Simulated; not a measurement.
# A failed many-body run on NaNbO3 (Lueshite)

Aim: the G0W0 gap of NaNbO3 (Lueshite). The first input has a fault.

Method: G0W0 on LDA, plane waves, PAW.

### Step 1. The starting structure

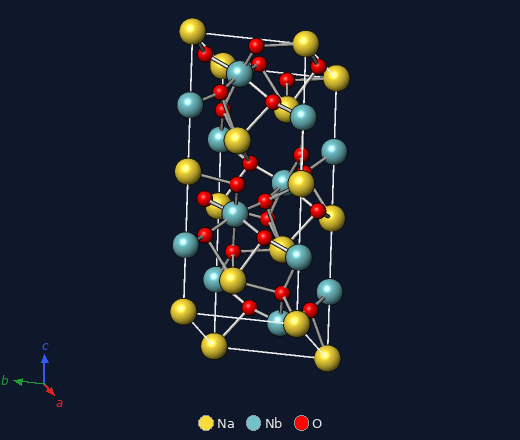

Start, viewed from a free direction; sodium yellow, niobium teal, oxygen red. This picture shows the conventional cell, with its axes. Bonds to atoms that aren't drawn are left out. Some periodic images of atoms are drawn too.

Geometry: measured cell, ions relaxed with LDA. The runs that relaxed it are not among those shown. The default PAW set here is soft_2. Its files were made with PBE.

### Step 2. First try

Contents of input.yaml:

```yaml
crystal:
  lattice:
    - [2.7428292764, 1.5835732211, 4.576709489]
    - [-2.7428292764, 1.5835732211, 4.576709489]
    - [0.0, -3.1671464421, 4.576709489]
  atoms:
    - { symbol: Na, position: [0.0019519153, 0.0019519153, 0.0019519153] }
    - { symbol: Na, position: [0.5019519153, 0.5019519153, 0.5019519153] }
    - { symbol: Nb, position: [0.7394924672, 0.7394924672, 0.7394924672] }
    - { symbol: Nb, position: [0.2394924672, 0.2394924672, 0.2394924672] }
    - { symbol: O, position: [0.9705623908, 0.4124732411, 0.5405199856] }
    - { symbol: O, position: [0.4124732411, 0.5405199856, 0.9705623908] }
    - { symbol: O, position: [0.5405199856, 0.9705623908, 0.4124732411] }
    - { symbol: O, position: [0.9124732411, 0.4705623908, 0.0405199856] }
    - { symbol: O, position: [0.0405199856, 0.9124732411, 0.4705623908] }
    - { symbol: O, position: [0.4705623908, 0.0405199856, 0.9124732411] }
kpoints:
  mp_grid: { grid: [4, 4, 4] }
hamiltonian:
  xc: lda
scf:
  occupations: { method: fixed }
gw:
  n_empty_bands: 100000
  ecut_chi: 80
  qp_bands: [v3, c3]
  qp_kpoints: band_edges
  screening: { model: contour_deformation }
```

On the command line:

```console
$ dft run input.yaml --threads 3 --pin off --max-ram 92160MiB --backend cuda --events-out ev --progress --plain --runs-dir out --devices 1 --max-vram 13GiB  # rebuilt from the run's record
```

Numbers of over 12 decimals in the logs are rounded to 6 here.

The program printed:

```text
Error: inconsistent input (gw.n_empty_bands, basis.ecutwfc): the count of 100040 bands up to the last of gw.n_empty_bands exceeds the smallest per-k basis n_pw = 2307 of the GW NSCF pass (the SCF k-mesh) (at k = [0.250000, 0.250000, 0.250000] in reciprocal lattice vectors) — raise basis.ecutwfc, or ask for fewer bands where the run can do with them
```

The job ended after 0.15 s (3 threads of AMD EPYC 7R13 (Zen 3), shared host; peak memory 0.1 GiB).

**What went wrong?**

The input was rejected at the start.

The program's message: “Error: inconsistent input (gw.n_empty_bands, basis.ecutwfc): the count of 100040 bands up to the last of gw.n_empty_bands exceeds the smallest per-k basis n_pw = 2307 of the GW NSCF pass (the SCF k-me …”

The fault: more bands than plane waves. A basis holds no more bands than it has plane waves.

### Step 3. A better input

Now the one-shot GW correction: screening in the RPA, then the self-energy of the levels asked for.

input.yaml: that of step 2 with these lines changed.

```diff
@@ -23,4 +23,4 @@
 gw:
-  n_empty_bands: 100000
-  ecut_chi: 80
+  n_empty_bands: 654
+  ecut_chi: 180.0
   qp_bands: [v3, c3]
```

The program printed:

```text
GPUs: using 1 of 1 available (devices: 1).
[...]
device memory: the entry about to start is reckoned to put 2.7 GiB on a device that reports 43.4 GiB free (of which the cap on the GPU budget leaves the run 13.0 GiB)
GPU FFT provider: cuFFT
GPU libraries: cuBLAS 13.8.2, cuFFT 12.4.0, cuSOLVER 12.3.4
Crystal: 10 atoms, lattice volume = 119.273 Å³
Basis set: ecut = 420 eV, 2331 PW (Γ)
Bands: 50, of which v1, the nominal top of the filled ones, is band 40 counted from 1 (39 counted from 0)
Symmetry: 6 space group operations
[...]
k-points: 13 of 64 (time reversal used)
[...]
GPU buffer pool allocated for 64000 grid points (all kernels)
GPU transforms: local potential and band sums: pruned to the plane-wave sphere, on 40×40×40
[...]
SCF iter   1: F=—  HF=-15160.663915 eV  |F-HF|=—  |Δ(HF+E_count)|=         —  Δρ=1.90e-2  dr2=3.89e-1  ethr=1.77e-3  ⟨swp⟩=5.0  Hψ=2265  notcnv=0  defer=98
[...]
0    38      6.8897   -25.7720     4.4275   -20.8400  0.7208     6.3804     6.3853  root
     0    39      6.9958   -25.7105     4.3768   -20.8410  0.7200     6.4984     6.5030  root
     0    40      6.9958   -25.7105     4.3768   -20.8410  0.7200     6.4984     6.5030  root
     0    41      9.7189   -13.5241    -4.7908   -19.3919  0.7735    10.8115    10.7958  root
     0    42      9.7189   -13.5241    -4.7908   -19.3919  0.7735    10.8115    10.7958  root
     0    43     10.0764   -13.9302    -4.7588   -19.7493  0.7675    11.1531    11.1367  root
     1    38      6.7565   -25.6063     4.3992   -20.7016  0.7193     6.2461     6.2511  root
     1    39      6.8516   -25.6032     4.3947   -20.7051  0.7190     6.3434     6.3483  root
[...]
12    40      6.5219   -25.4658     4.4869   -20.4484  0.7164     5.9856     5.9914  root
    12    41     11.1451   -13.3957    -5.4410   -19.9445  0.7550    12.2765    12.2529  root
    12    42     11.1451   -13.3957    -5.4410   -19.9445  0.7550    12.2765    12.2529  root
    12    43     11.4269   -14.3813    -5.4139   -20.9322  0.7455    12.5910    12.5640  root
[key lines of the parts left out:]
SCF converged after 7 iterations
Free energy (F): -15160.569184 eV
Fermi energy:    6.995906 eV
```

The job ended after 63 s (1 × NVIDIA H100 80GB HBM3 (shared by 6 runs) with 3 threads; peak memory 2.5 GiB).

In the SCF lines HF is the Harris–Foulkes energy and dr2 the Hartree energy of the density residual, in eV; the loop may stop once dr2 is under the threshold and the program's other checks hold. Hψ counts applications of the Hamiltonian.

This step gave:

* bands summed: 694
* RPA ε∞ on this mesh (eigenvalues): 5.029, 5.304, 5.304
* plane waves in the screening matrix: 647
* q-points in the mesh: 64
* G0W0 gap on the mesh: 4.293 eV
* k of the valence top: 0, 0, 0
* k of the conduction bottom: 0, 0, 0
* starting gap on the mesh: 2.723 eV
* Z at the valence top: 0.7200
* Z at the conduction bottom: 0.7735
* least direct G0W0 gap on the computed points: 4.293 eV

The gap on the mesh goes from 2.72 eV to 4.29 eV, a correction of +1.57 eV. Between the two edge states, bare exchange in place of the xc potential would open the gap by 10.74 eV, and correlation takes back 9.17 eV.

### Step 4. Results

* first try: refused after 0.15 s
* better run: G0W0 gap on the mesh 4.29 eV (4×4×4 mesh, 654 empty bands, screening to 180 eV)

The second run differs in: empty bands and screening cutoff (eV). Bands and cutoff are finite, so the gap is not at the basis limit. The miss can reach some tenths of an eV and take either sign; the mesh is an error of its own. The many-body steps are scalar-relativistic: spin-orbit coupling is not in them.

[Paths, hosts, dates, memory and timing lines, banners, echoed tables and standing remarks are left out of the program output.]

[Logs are printed without paths, hosts, clocks, repeated set-up lines and the standing remarks that a program may print on its own settings, such as how far it seeks lower states.]

[Runs of the session that timed out or met a known fault of the program may be left out.]

[Cells called generated may have been cut or substituted from an entry of the Crystallography Open Database or the Materials Project.]

[Hosts, paths, dates, database ids (printed as entryN), source tags and the programs' standing remarks are cut or masked in the printed files.]
